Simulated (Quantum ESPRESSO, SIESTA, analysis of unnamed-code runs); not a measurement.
# Where As_Al puts its levels in AlAs (F-43m) (SIESTA), part 2 of 3

Question: at which Fermi levels does As_Al in AlAs (F-43m) change its charge? Model: a cell of 54 host atoms with 1 Al taken out and 1 As put in.

SIESTA 5.4.2; SIESTA numerical-orbital DFT, PBEsol, DZP basis, PseudoDojo 0.4.1 potentials converted to PSML; charged supercells in a uniform background, point-charge correction with alignment at far sites.

So far. Step 2 (Band edges): The gap at this level is 1.52 eV.

### 3. Relaxing each charge state

Level of this step: SIESTA numerical-orbital DFT, PBEsol, DZP basis, PseudoDojo 0.4.1 potentials converted to PSML; relaxation of all atoms of a defect supercell at fixed charge in a uniform background (SIESTA).

Each state starts from the atoms near the defect displaced at random, so that no symmetry of the ideal site is imposed. An odd electron count needs spin polarisation, and the total moment is held fixed to keep the state apart from its neighbours in spin. Charge +1 is shown in full.

defect.fdf reads:

```
SystemName                      Al13As14
SystemLabel                     defect
NumberOfSpecies                 2
NumberOfAtoms                   54
%block ChemicalSpeciesLabel
  1   13 Al
  2   33 As
%endblock ChemicalSpeciesLabel
LatticeConstant                 1.0 Ang
%block LatticeVectors
     0.007860000     8.549952000     8.549952000
     8.549952000     0.007860000     8.549952000
     8.549952000     8.549952000     0.007860000
%endblock LatticeVectors
AtomicCoordinatesFormat         Fractional
%block AtomicCoordinatesAndAtomicSpecies
     0.000022914     0.000022914     0.000022914  1
     0.083308958     0.083308958     0.083308958  2
     0.000022914     0.000022914     0.333356247  1
     0.083308958     0.083308958     0.416642292  2
     0.000869428     0.000952750     0.661860042  1
     0.083308958     0.083308958     0.749975625  2
     0.000022914     0.333356247     0.000022914  1
     0.083308958     0.416642292     0.083308958  2
     0.000022914     0.333356247     0.333356247  1
     0.083308958     0.416642292     0.416642292  2
     0.000022914     0.333356247     0.666689580  1
     0.083308958     0.416642292     0.749975625  2
     0.001257258     0.667967902    -0.004970048  1
     0.083308958     0.749975625     0.083308958  2
     0.000022914     0.666689580     0.333356247  1
     0.083308958     0.749975625     0.416642292  2
    -0.002686303     0.670454370     0.668627386  1
     0.081059035     0.747370760     0.754708436  2
     0.333356247     0.000022914     0.000022914  1
     0.416642292     0.083308958     0.083308958  2
     0.337534920    -0.003262674     0.331236209  1
     0.416642292     0.083308958     0.416642292  2
     0.334855895     0.003120505     0.661956775  1
     0.416642292     0.083308958     0.749975625  2
     0.335625409     0.331958611    -0.004069449  1
     0.416642292     0.416642292     0.083308958  2
     0.333356247     0.333356247     0.333356247  1
     0.416642292     0.416642292     0.416642292  2
     0.335220044     0.334612965     0.661641749  1
     0.415432436     0.415347077     0.747493774  2
     0.330725898     0.670663872    -0.002955056  1
     0.416642292     0.749975625     0.083308958  2
     0.336515825     0.669286812     0.331154739  1
     0.418238416     0.745943194     0.415366928  2
     0.335287116     0.663914492     0.663763271  2
     0.411615512     0.751042321     0.751958666  2
     0.666689580     0.000022914     0.000022914  1
     0.749975625     0.083308958     0.083308958  2
     0.666689580     0.000022914     0.333356247  1
     0.749975625     0.083308958     0.416642292  2
     0.666689580     0.000022914     0.666689580  1
     0.749975625     0.083308958     0.749975625  2
     0.666689580     0.333356247     0.000022914  1
     0.749975625     0.416642292     0.083308958  2
     0.666689580     0.333356247     0.333356247  1
     0.749975625     0.416642292     0.416642292  2
     0.667710906     0.328464326     0.669571861  1
     0.749975625     0.416642292     0.749975625  2
     0.666689580     0.666689580     0.000022914  1
     0.749975625     0.749975625     0.083308958  2
     0.663834943     0.670555313     0.330543542  1
     0.749975625     0.749975625     0.416642292  2
     0.663005943     0.671168260     0.665893244  1
     0.749975625     0.749975625     0.749975625  2
%endblock AtomicCoordinatesAndAtomicSpecies
%block kgrid.MonkhorstPack
    2   0   0  0.50
    0   2   0  0.50
    0   0   2  0.50
%endblock kgrid.MonkhorstPack
XC.Functional                   GGA
XC.Authors                      PBEsol
PAO.BasisSize                   DZP
PAO.EnergyShift                 0.005 Ry
Mesh.Cutoff                     300 Ry
NetCharge                       1.0
Spin                            polarized
%block DM.InitSpin
    18   0.200
    30   0.200
    34   0.200
    35   0.200
    36   0.200
%endblock DM.InitSpin
Spin.Fix                        true
Spin.Total                      1.0
OccupationFunction              FD
ElectronicTemperature           0.01 eV
MaxSCFIterations                150
SCF.MustConverge                true
SCF.Mixer.Method                Pulay
SCF.Mixer.Weight                0.1
SCF.Mixer.History               10
SCF.DM.Tolerance                3.0e-4
SCF.H.Tolerance                 3.0e-3 eV
WriteForces                     true
Charge.Mulliken                 end
SaveRho                         true
SaveElectrostaticPotential      true
Charge.Hirshfeld                end
Charge.Voronoi                  end
MD.TypeOfRun                    Broyden
MD.Steps                        90
MD.MaxForceTol                  0.04 eV/Ang
MD.MaxDispl                     0.15 Ang
WriteCoorStep                   true
AtomCoorFormatOut               Fractional
```

Command:

```
$ OMP_NUM_THREADS=1 siesta defect.fdf > defect.out
```

The program printed:

```text
Version         : 5.4.2

                           ***********************
                           *  WELCOME TO SIESTA  *
                           ***********************

[...]
reinit: Reading from file defect.fdf

reinit: -----------------------------------------------------------------------
reinit: System Name: Al13As14
reinit: -----------------------------------------------------------------------
reinit: System Label: defect
reinit: -----------------------------------------------------------------------

[...]
initatom: Reading input for the pseudopotentials and atomic orbitals ----------
Species number:   1 Atomic number:   13 Label: Al
Species number:   2 Atomic number:   33 Label: As

[... pseudopotential checks and orbital generation ...]

prinput: Basis input

PAO.BasisType split

%block ChemicalSpeciesLabel
    1   13 Al                      # Species index, atomic number, species label
    2   33 As                      # Species index, atomic number, species label
%endblock ChemicalSpeciesLabel

%block PAO.Basis                 # Define Basis set
# WARNING: This information might be incomplete!
Al                    2                    # Species label, number of l-shells
 n=3   0   2                         # n, l, Nzeta
   6.641      4.635
   1.000      1.000
 n=3   1   2 P   1                   # n, l, Nzeta, Polarization, NzetaPol
   8.738      6.223
   1.000      1.000
As                    4                    # Species label, number of l-shells
 n=4   0   2                         # n, l, Nzeta
   5.233      3.543
   1.000      1.000
 n=4   1   2                         # n, l, Nzeta
   6.885      4.743
   1.000      1.000
 n=3   2   1                         # n, l, Nzeta
   2.743
   1.000
 n=4   2   1                         # n, l, Nzeta
   6.885
   1.000
%endblock PAO.Basis

prinput: ----------------------------------------------------------------------

coor:   Atomic-coordinates input format  =     Fractional

[...]
siesta: System type = bulk

initatomlists: Number of atoms, orbitals, and projectors:     54   842   972

[... echo of the settings ...]

siesta: k-grid: Number of k-points = 4
siesta: k-points from Monkhorst-Pack grid
siesta: k-cutoff (effective) =    12.080 Ang
siesta: k-point supercell and displacements
siesta: k-grid:     2     0     0      0.500
siesta: k-grid:     0     2     0      0.500
siesta: k-grid:     0     0     2      0.500

diag: Algorithm                                     = D&C
diag: Absolute tolerance                            =  0.100E-15
diag: Orthogonalization factor                      =  0.100E-05

superc: Internal auxiliary supercell:     3 x     3 x     3  =      27
superc: Number of atoms, orbitals, and projectors:   1458  22734  26244

                     ====================================
                        Begin Broyden opt. move =      0
                     ====================================

[...]
superc: Internal auxiliary supercell:     3 x     3 x     3  =      27
superc: Number of atoms, orbitals, and projectors:   1458  22734  26244

outcell: Unit cell vectors (Ang):
        0.007860    8.549952    8.549952
        8.549952    0.007860    8.549952
        8.549952    8.549952    0.007860

outcell: Cell vector modules (Ang)   :   12.091461   12.091461   12.091461
outcell: Cell angles (23,13,12) (deg):     59.9392     59.9392     59.9392
outcell: Cell volume (Ang**3)        :   1248.3080
[...]
Initializing Density Matrix...

[...]
DM filled with atomic data (user-defined):
Note: For starting DM, Qtot, Tr[D*S] =        497.00000000        498.00000000

InitMesh: MESH = 108 x 108 x 108 = 1259712
InitMesh: Mesh cutoff (required, used) =   300.000   330.434 Ry

[...]
iscf     Eharris(eV)        E_KS(eV)     FreeEng(eV)     dDmax     Ef_up Ef_dn(eV) dHmax(eV)
   scf:    1   -82324.476972   -82345.770939   -82345.770939  0.730203 -4.062984 -5.358919  7.997419
[...]
scf:    2   -82193.141823   -82299.204106   -82299.212070  0.262106 -5.093805 -5.176369 33.382650
[...]
scf:    3   -82351.074970   -82348.658713   -82348.658713  0.217456 -4.434797 -5.394213  2.695780
[...]
scf:    4   -82349.621970   -82349.321483   -82349.321483  0.035881 -4.562359 -5.341767  0.650533
[...]
scf:    5   -82349.457951   -82349.410631   -82349.410631  0.003926 -4.533637 -5.300118  0.187693
[...]
scf:    6   -82349.419183   -82349.416911   -82349.416911  0.004221 -4.546745 -5.293183  0.213993
[...]
scf:    7   -82349.399484   -82349.414144   -82349.414144  0.003981 -4.520022 -5.272108  0.457097
[...]
scf:    8   -82349.419886   -82349.421405   -82349.421405  0.003726 -4.549471 -5.276052  0.093127
[...]
scf:    9   -82349.422241   -82349.421994   -82349.421995  0.000379 -4.544947 -5.273548  0.017133
[...]
scf:   10   -82349.422016   -82349.422007   -82349.422007  0.000046 -4.544170 -5.273355  0.008807
[...]
spin moment: {S} , |S| = {        0.0        0.0    1.00000 }     1.00000

SCF Convergence by DM+H criterion
max |DM_out - DM_in|         :     0.0002671356
max |H_out - H_in|      (eV) :     0.0022098239
SCF cycle converged after 12 iterations

Using DM_out to compute the final energy and forces

siesta: E_KS(eV) =           -82349.4220

[...]
Re-using DM from previous geometries...
Number of DMs in history: 1
 DM extrapolation coefficients:
1   1.00000
New DM after history re-use:

[...]
iscf     Eharris(eV)        E_KS(eV)     FreeEng(eV)     dDmax     Ef_up Ef_dn(eV) dHmax(eV)
   scf:    1   -82350.095601   -82350.087249   -82350.087249  0.017257 -4.024491 -5.253471  0.070906
[...]
scf:    2   -82350.070474   -82350.082449   -82350.082449  0.000952 -3.987085 -5.215936  0.179733
[...]
scf:    3   -82350.089109   -82350.087856   -82350.087856  0.000743 -4.016282 -5.245242  0.007816
[...]
scf:    4   -82350.087882   -82350.087874   -82350.087874  0.000053 -4.017464 -5.246450  0.001933
     spin moment: {S} , |S| = {        0.0        0.0    1.00000 }     1.00000

SCF Convergence by DM+H criterion
[...]
SCF cycle converged after 4 iterations

[...]
siesta: E_KS(eV) =           -82350.0879

siesta: Atomic forces (eV/Ang):
     1    0.008227    0.001265   -0.003490
     2   -0.002440   -0.001402   -0.001152
     3   -0.000203   -0.014847    0.006665
     4    0.018069   -0.007898   -0.013629
     5    0.019798    0.000633   -0.007940
     6    0.017414   -0.000061    0.002978
     7   -0.000865   -0.002389   -0.010928
     8    0.007250   -0.007097   -0.009975
     9   -0.004547    0.010639    0.011202
    10   -0.003398   -0.003491    0.001835
[...]
50    0.003295   -0.000080   -0.007359
    51    0.002979    0.002416   -0.007924
    52   -0.000716   -0.000556    0.011369
    53   -0.023631    0.031062    0.019902
    54    0.003788    0.006430    0.008996
   Tot    0.021505    0.033062   -0.009279
   Max    0.032665
   Res    0.009720    sqrt( Sum f_i^2 / 3N )
   Max    0.032665    constrained

Stress tensor Voigt[x,y,z,yz,xz,xy] (kbar):       -5.04       -5.00       -5.03        0.37        0.26        0.38
[...]
outcoor: Relaxed atomic coordinates (fractional):
   -0.00041824    0.00074606   -0.00010077   1       1  Al
    0.08306905    0.08348527    0.08310644   2       2  As
   -0.00027377    0.00035702    0.33271702   1       3  Al
    0.08384730    0.08371801    0.41485926   2       4  As
   -0.00000674    0.00489402    0.66333584   1       5  Al
    0.08246561    0.08419761    0.75005724   2       6  As
   -0.00020511    0.33303109    0.00009059   1       7  Al
    0.08330912    0.41589780    0.08334049   2       8  As
    0.00028083    0.33357080    0.33319743   1       9  Al
    0.08322395    0.41666855    0.41667321   2      10  As
   -0.00056241    0.33395873    0.66638193   1      11  Al
    0.08247507    0.41666531    0.75025896   2      12  As
   -0.00063028    0.66438996    0.00460320   1      13  Al
    0.08188871    0.75092698    0.08403621   2      14  As
   -0.00010290    0.66624868    0.33390758   1      15  Al
    0.08279632    0.75064554    0.41622593   2      16  As
   -0.00165038    0.66529643    0.66485368   1      17  Al
    0.07134087    0.75419411    0.75368642   2      18  As
    0.33217292    0.00066484   -0.00014504   1      19  Al
    0.41764172    0.08268091    0.08202119   2      20  As
[...]
0.66764176    0.33296986    0.33270415   1      45  Al
    0.75057291    0.41609392    0.41625670   2      46  As
    0.67205453    0.33161160    0.66491371   1      47  Al
    0.74957016    0.41706505    0.75038030   2      48  As
    0.66697469    0.66550683    0.00018050   1      49  Al
    0.74973263    0.75048827    0.08209989   2      50  As
    0.67220252    0.66467254    0.33165943   1      51  Al
    0.75007734    0.75077707    0.41613270   2      52  As
    0.66931828    0.66582217    0.66479508   1      53  Al
    0.74858517    0.75073064    0.75039260   2      54  As

[...]
siesta: Final energy (eV):
siesta:  Band Struct. =  -13342.424898
siesta:       Kinetic =   58600.503658
siesta:       Hartree =   28780.610239
[...]
siesta:         Exch. =  -17567.839230
siesta:         Corr. =   -1103.807412
[...]
siesta:   Exch.-corr. =  -18671.646643
siesta:  Ion-electron = -116575.840969
siesta:       Ion-ion =  -34483.714160
[...]
siesta:         Total =  -82350.087874
siesta:      Fermi_up =      -4.017464
siesta:      Fermi_dn =      -5.246450

siesta: Stress tensor (static) (eV/Ang**3):
siesta:    -0.003146    0.000237    0.000163
siesta:     0.000237   -0.003124    0.000230
siesta:     0.000163    0.000230   -0.003141

siesta: Cell volume =       1248.307959 Ang**3

siesta: Pressure (static):
siesta:                Solid            Molecule  Units
siesta:           0.00003417          0.00003288  Ry/Bohr**3
siesta:           0.00313692          0.00301864  eV/Ang**3
siesta:           5.02590502          4.83639205  kBar

[...]
mulliken: Qtot =      249.000

[...]
mulliken: Qtot =      248.000

Mulliken Atomic Populations:
Atom #   charge [q] valence [e]      Sz [e]  Species
     1    -0.435603    3.435603   -0.000307  Al
     2     0.480117   14.519883    0.000109  As
     3    -0.434763    3.434763   -0.000236  Al
     4     0.495684   14.504316   -0.000949  As
     5    -0.459871    3.459871    0.018085  Al
     6     0.495769   14.504231   -0.000551  As
     7    -0.434878    3.434878   -0.000242  Al
     8     0.495966   14.504034   -0.000938  As
     9    -0.434209    3.434209    0.001557  Al
    10     0.487984   14.512016   -0.000015  As
    11    -0.434057    3.434057    0.001141  Al
    12     0.496117   14.503883   -0.001158  As
    13    -0.459570    3.459570    0.018076  Al
    14     0.495657   14.504343   -0.000565  As
    15    -0.434527    3.434527    0.001063  Al
    16     0.496453   14.503547   -0.001165  As
    17    -0.460556    3.460556    0.015255  Al
    18     0.373946   14.626054    0.155840  As
    19    -0.466435    3.466435    0.000442  Al
    20     0.470687   14.529313    0.014657  As
[...]
45    -0.435353    3.435353   -0.000232  Al
    46     0.496135   14.503865   -0.000956  As
    47    -0.459941    3.459941    0.018057  Al
    48     0.495033   14.504967   -0.000455  As
    49    -0.465455    3.465455    0.000390  Al
    50     0.471161   14.528839    0.014623  As
    51    -0.459885    3.459885    0.017923  Al
    52     0.495345   14.504655   -0.000535  As
    53    -0.459004    3.459004    0.016274  Al
    54     0.470255   14.529745    0.017487  As
 Total     1.000000                1.000000

[...]
Job completed
```

The steps and moves of this run count from the displaced start.

Step by step:

| step | energy less that of the first step (eV) | largest force (eV/Å) |
| --- | --- | --- |
| 0 | 0.0000 | 1.3082 |
| 1 | -0.2769 | 0.8937 |
| 2 | -0.5757 | 0.4344 |
| 3 | -0.6447 | 0.2020 |
| 4 | -0.6642 | 0.0451 |
| 5 | -0.6659 | 0.0438 |

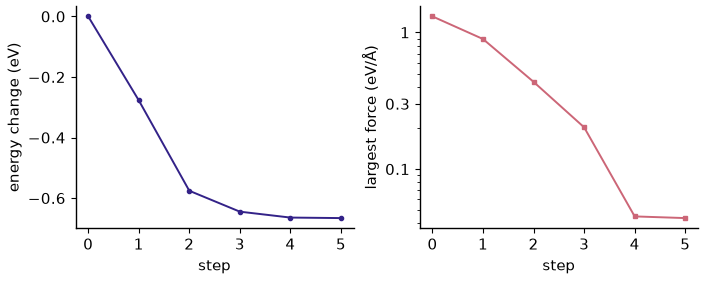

Energy and largest force along the relaxation.

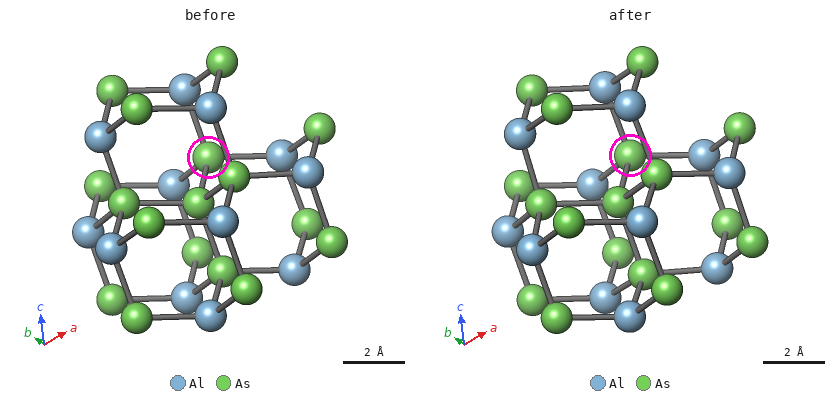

Before and after: the atoms that start within 5 Å of the centre. As36, which moves most, is ringed if it is among them.

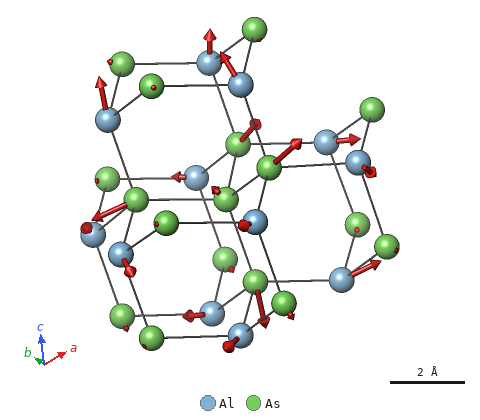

Displacements in the relaxation near the centre, exaggerated; the longest in the cell stands for 0.13 Å.

The atoms that moved most (Å):

| atom | dx | dy | dz | length |
| --- | --- | --- | --- | --- |
| As36 | 0.047 | 0.072 | 0.096 | 0.129 |
| As30 | -0.061 | 0.096 | -0.056 | 0.127 |
| As34 | -0.037 | -0.073 | 0.090 | 0.122 |
| As18 | 0.049 | -0.092 | -0.025 | 0.107 |
| Al33 | -0.036 | -0.044 | -0.080 | 0.098 |
| Al13 | 0.051 | 0.066 | -0.047 | 0.095 |
| Al51 | -0.041 | 0.081 | 0.021 | 0.093 |
| Al17 | -0.076 | -0.024 | -0.035 | 0.087 |

Neighbours of As35 at the end:

| atom | distance (Å) |
| --- | --- |
| As18 | 2.586 |
| As34 | 2.588 |
| As30 | 2.590 |
| As36 | 2.591 |
| Al25 | 4.050 |
| Al53 | 4.056 |
| Al29 | 4.059 |
| Al17 | 4.060 |
| Al47 | 4.061 |
| Al33 | 4.063 |
| Al13 | 4.064 |
| Al21 | 4.064 |
| Al51 | 4.065 |
| Al5 | 4.065 |
| Al31 | 4.070 |
| Al23 | 4.088 |

Energies on the run's own zero. States near gap, by row:

| spin | k | band | energy (eV) | filled by count |
| --- | --- | --- | --- | --- |
| up | 0 | 245 | -5.89 | 1 |
| up | 0 | 246 | -5.89 | 1 |
| up | 0 | 247 | -5.496 | 1 |
| up | 0 | 248 | -5.495 | 1 |
| up | 0 | 249 | -5.174 | 1 |
| up | 0 | 250 | -3.546 | 0 |
| up | 0 | 251 | -3.52 | 0 |
| up | 0 | 252 | -3.508 | 0 |
| up | 0 | 253 | -3.137 | 0 |
| up | 1 | 245 | -6 | 1 |
| up | 1 | 246 | -5.898 | 1 |
| up | 1 | 247 | -5.813 | 1 |
| up | 1 | 248 | -5.619 | 1 |
| up | 1 | 249 | -4.733 | 1 |
| up | 1 | 250 | -3.757 | 0 |
| up | 1 | 251 | -3.185 | 0 |
| up | 1 | 252 | -3.107 | 0 |
| up | 1 | 253 | -2.971 | 0 |
| down | 0 | 244 | -6.036 | 1 |
| down | 0 | 245 | -5.878 | 1 |
| down | 0 | 246 | -5.878 | 1 |
| down | 0 | 247 | -5.485 | 1 |
| down | 0 | 248 | -5.484 | 1 |
| down | 0 | 249 | -5.01 | 0 |
| down | 0 | 250 | -3.479 | 0 |
| down | 0 | 251 | -3.453 | 0 |
| down | 0 | 252 | -3.443 | 0 |
| down | 1 | 244 | -6.05 | 1 |
| down | 1 | 245 | -5.987 | 1 |
| down | 1 | 246 | -5.888 | 1 |
| down | 1 | 247 | -5.801 | 1 |
| down | 1 | 248 | -5.608 | 1 |
| down | 1 | 249 | -4.57 | 0 |
| down | 1 | 250 | -3.713 | 0 |
| down | 1 | 251 | -3.118 | 0 |
| down | 1 | 252 | -3.039 | 0 |

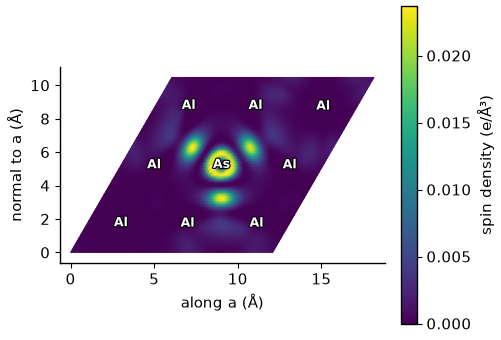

Spin density in the ac plane at fractional y = 0.667, through the centre, with atoms of Al and As within 0.45 Å of it.

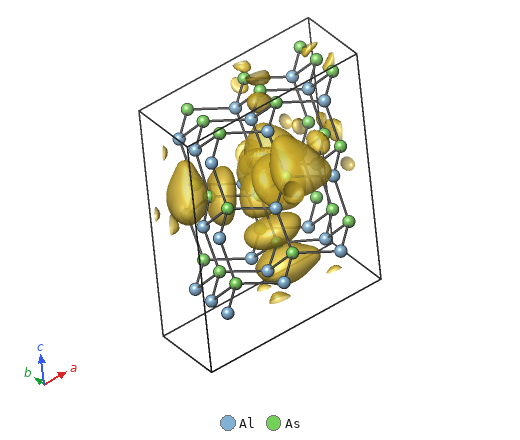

Surface of spin density = 0.0027 e/Å³, which holds about 70 % of the integral of its size.

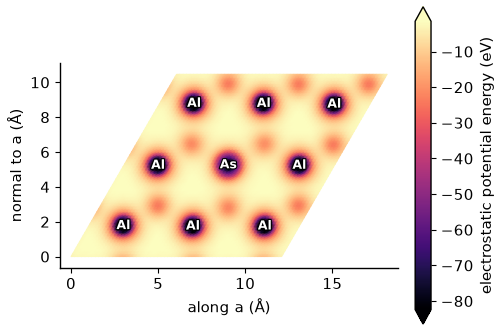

Electrostatic potential energy in the ac plane at fractional y = 0.667, through the centre, with atoms of Al and As within 0.45 Å of it. With pseudopotentials it is smooth inside the atoms' cores, unlike the true potential.

(Continued in part 3 of 3.)

[Logs are printed without paths, hosts, clocks, repeated set-up lines and the standing remarks that a program may print on its own settings, such as how far it seeks lower states.]

[Hosts, paths, dates, database ids (printed as entryN), source tags and the programs' standing remarks are cut or masked in the printed files.]

[For some hosts the program warned that the k-mesh of the response run may be too coarse for force constants and the static dielectric constant; such warnings are not shown here.]

[Charge tables in the logs are Mulliken or Hirshfeld populations, whose sizes and signs can differ; where basis functions stand at a vacancy, SIESTA counts their charge against the missing atom's valence.]

[In relaxation paths of CP2K, step 0 can be the structure after the first move, since the trajectory file begins there, and the last row can be the final structure solved once more.]

[This study's Quantum ESPRESSO runs used version 7.5.]
